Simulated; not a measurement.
## Run report: Ti, single-point calculation

Ti (1 atom in the cell), computed with DFT, r2SCAN, plane waves, PAW, Ueff = 40 eV on Ti d, no spin polarisation.

The structure derives from an entry of the Crystallography Open Database. Some settings of this run were made unusual or wrong on purpose. Figures and captions count atoms from 1; the log counts them from 0 in places.

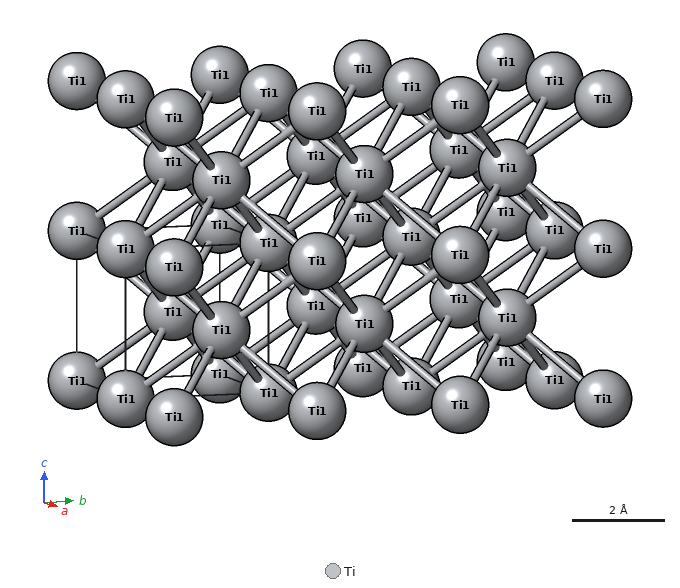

The structure as given in the input (ball-and-stick view of the cell 2 times as large as that of the calculation, set on its symmetry axes, repeated 2 × 3 × 2, seen slightly off an axis; atoms are numbered from 1 in the order of the input).

Input file
```yaml
crystal:
  lattice:
    - [-1.6419938854, 1.6419938854, 1.6419938854]
    - [1.6419938854, -1.6419938854, 1.6419938854]
    - [1.6419938854, 1.6419938854, -1.6419938854]
  atoms:
    - { symbol: Ti, position: [0.0, 0.0, 0.0] }
basis:
  ecutwfc: 500
kpoints:
  mp_grid: { grid: [18, 18, 18] }
hamiltonian:
  xc: r2scan
  hubbard: { sites: [{ species: Ti, l: d, u_eff: 40.0 }] }
scf:
  occupations: { method: gaussian, width: 0.1 }
  max_iter: 80
output:
  forces: true
  eigenvalues: true
  stress: true
```

Launch command:
```bash
dft run input.yaml --threads 1 --pin off --max-ram 2560MiB --backend cpu --events-out ev --progress --plain --runs-dir out
```

What the program printed
```
Ti: projections on atomic orbitals take those of the free atom [Ne] 3s2 3p6 3d2 4s2, of charge +0.00 (hamiltonian.pseudopotentials.projection_atoms); the dataset's partial waves leave at most 4.1e-7 of an orbital's norm unspanned inside its sphere
Engine: dft, x86_64-unknown-linux-gnu
Pseudopotentials: kind: paw
Pseudopotential: Ti, paw, valence charge 12, recommended cutoff 500 eV (meta_gga), Ti.paw
Functional definition: r2SCAN
  parameter k0 = 0.174
  parameter k1 = 0.065
  parameter a1 = 4.9479
  exchange = r2scan_x(k0 = k0, k1 = k1, a1 = a1)
  correlation = r2scan_c
Crystal: 1 atoms, lattice volume = 17.708 Å³
Basis set: ecut = 500 eV, 429 PW (Γ), exchange–correlation on 96×96×96 points (64 copies of the dense FFT grid, shifted against one another)
Bands: 10, of which v1, the nominal top of the filled ones, is band 6 counted from 1 (5 counted from 0)
Symmetry: 48 space group operations
Space group: Im-3m (ITA 229), of the structure as read, at distance tolerance 2.6e-5 Å
k-points: 195 of 5832
Non-local potential: Ti, projectors of the file, l = 0: 3, l = 1: 2, l = 2: 3, l = 3: 1
PAW form: soft (Blöchl's): semilocal exchange-correlation on the pseudo side does not see the compensation charge
PAW frozen core: Ti, regenerated for the run's functional (the file was generated under x = pbe(κ = 0.804, μ = 0.2195149727645171), c = pbe(β = 0.06672455060314922))
PAW one-centre angular grid: Ti, 590 points (default); XC on 160 Gauss nodes
Initial density: superposition of atomic densities (chi_scale 0.1, normalization cell)
Initial wavefunctions: pseudopotential atomic-orbital guess
Functional: x = r2scan, c = r2scan; τ floored in thin density (d = 2e-4 eV/Å³)
SCF iter   1: F=—  HF=-2473.965048 eV  |F-HF|=—  |Δ(HF+E_count)|=         —  Δρ=2.06e-1  dr2=8.74e0  dr2_τ=1.21e-1  ethr=3.10e-3  ⟨swp⟩=4.4  Hψ=10269  notcnv=0
preconditioner: auto → none  [metal: Δε(μ)=0.011 eV  Ē_g=9.353 eV  σ=0.100 eV  W_gap=0.06  n_scr=0 (ndim 8)  ℏωp=17.6 eV  f_vac=0.000  D(μ)=0.79/eV (n_scr^D=12)]
SCF iter   2: F=—  HF=-2473.478127 eV  |F-HF|=—  |Δ(HF+E_count)|=   4.87e-1  Δρ=6.10e-2  dr2=4.71e-1  dr2_τ=1.09e-1  ethr=3.10e-3  ⟨swp⟩=4.0  Hψ=6546  notcnv=0  defer=49
SCF iter   3: F=—  HF=-2476.487418 eV  |F-HF|=—  |Δ(HF+E_count)|=    3.01e0  Δρ=2.29e-2  dr2=5.24e-2  dr2_τ=1.18e-2  ethr=3.10e-3  ⟨swp⟩=4.2  Hψ=6830  notcnv=0  defer=55
SCF iter   4: F=—  HF=-2476.697724 eV  |F-HF|=—  |Δ(HF+E_count)|=   2.10e-1  Δρ=5.51e-3  dr2=6.04e-3  dr2_τ=1.38e-4  ethr=4.37e-4  ⟨swp⟩=3.4  Hψ=5768  notcnv=0  defer=57
SCF iter   5: F=—  HF=-2476.716697 eV  |F-HF|=—  |Δ(HF+E_count)|=   1.90e-2  Δρ=3.63e-4  dr2=2.27e-5  dr2_τ=4.84e-6  ethr=5.04e-5  ⟨swp⟩=3.7  Hψ=4254  notcnv=0  defer=56
SCF iter   6: F=—  HF=-2476.717038 eV  |F-HF|=—  |Δ(HF+E_count)|=   3.42e-4  Δρ=1.35e-4  dr2=3.30e-6  dr2_τ=9.74e-8  ethr=1.89e-7  ⟨swp⟩=2.7  Hψ=3499  notcnv=0  defer=56
SCF iter   7: F=—  HF=-2476.717040 eV  |F-HF|=—  |Δ(HF+E_count)|=   1.43e-6  Δρ=2.32e-5  dr2=1.02e-7  dr2_τ=1.31e-9  ethr=2.75e-8  ⟨swp⟩=3.0  Hψ=3401  notcnv=0  defer=55
SCF iter   8: F=-2476.717040 eV  HF=-2476.717040 eV  |F-HF|=1.50e-9  |Δ(HF+E_count)|=   3.65e-8  Δρ=3.13e-6  dr2=1.84e-9  dr2_τ=4.04e-11  ethr=8.33e-10  ⟨swp⟩=8.3  Hψ=11791  notcnv=0
SCF 1 converged in 8 iterations: F = -2476.717040 eV  dr2 = 1.84e-9
  greatest PAW one-centre occupation: 1.000 electrons in one spin orbital (limit 2), on the Ti atom at site 0 (counted from 0), in its partial waves of l = 0
SCF converged after 8 iterations
Free energy (F): -2476.717040 eV
Harris-Foulkes:  -2476.717040 eV  (|F-HF|=1.50e-9)
Internal energy: -2476.714770 eV  (E = F + TS)
E sigma→0 (E₀):  -2476.715905 eV
Entropy (-TS):   -0.002270 eV (-2.270 meV/atom)
Fermi energy:    23.290907 eV
--- Per-component energies (eV) ---
  E_band       = -181.453853
  E_kinetic    = 276.458150
  E_local      = -757.813400  (includes V_loc(G=0)·N_el)
  E_nonlocal   = 0.324358
  E_hartree    = 293.186419
  E_xc         = -93.079840
  E_vxc        = -132.447302  (∫ρ·V_xc dr)
  E_hubbard    = 1.279978  (on-site DFT+U / exact-exchange correction)
  E_vhub       = 1.271069  (the Hubbard potential's part of the band-sum identity)
  E_paw        = -1047.889423  (= ΣΔE_a)
  E_vpaw       = -164.306534  (= ΣTr[D̂ρ^β])
  E_aug_tail   = 0.000092  (compensation charges beyond the density's cutoff)
  E_vtau       = 8.685407  (kinetic-family band-sum trace: ∫τ·v_τ [+ j·A + Jᵃ·Aᵃ] dr)
  E_ewald      = -1148.927648
  E_core_change = -0.253457  (= ΣΔE_core)
  E_smearing   = -0.002270  (= −TS)
  E_closure    = 0.000000  (closes the sum)
  Σ components = -2476.717040   (vs F -2476.717040, Δ=0.00e0)
--- Forces (eV/Å), atoms counted from 1 ---
  atom   1  Ti     0.00000000     0.00000000    -0.00000000
  max |Σ_I F_I| component: 1.97e-31 eV/Å
--- Stress (GPa, compression-positive) ---
      268.702911      -0.000000      -0.000000
        0.000000     268.702911       0.000000
        0.000000      -0.000000     268.702911
  P = ⅓ Tr σ = 268.7029 GPa (2687.029 kbar)
--- Band table (eV; the first three rows and the last of 195) ---
  k-point 0: bands = ["-50.2231", "-24.7694", "-24.7694", "-24.7694", "6.1944", "30.7403", "30.7403", "30.7403", "30.9902", "30.9902"]
  k-point 1: bands = ["-50.2199", "-24.7842", "-24.7734", "-24.7694", "6.3004", "30.5628", "30.6797", "30.7941", "30.8070", "30.9311"]
  k-point 2: bands = ["-50.2080", "-24.8269", "-24.7852", "-24.7695", "6.6214", "29.6079", "30.5461", "30.6807", "30.7537", "31.0026"]
  k-point 194: bands = ["-50.0521", "-25.1270", "-25.1270", "-25.1270", "20.7304", "20.7304", "20.7304", "25.6811", "25.6811", "29.0056"]
Occupation matrices written to [file]
```

What the run reported

```csv
quantity,value
outcome,converged
space group (tolerance 0.01 Å),Im-3m (229)
electrons treated,12
free energy,−2476.7170 eV
Fermi energy,23.291 eV
gap on the k-point mesh,none (metallic)
pressure,268.70 GPa
largest force (length of the vector),under 0.001 eV/Å
hardware,"1 thread of Intel Xeon (Granite Rapids), 192 GiB of memory available, shared host"
wall time,3.9 s
peak memory,0.44 GiB
```

The input was spoiled on purpose: an enormous or negative U (`hamiltonian.hubbard`). Such a U drives the occupations to unphysical values. The run converged all the same; its numbers are those of the faulty input and shouldn't be used.
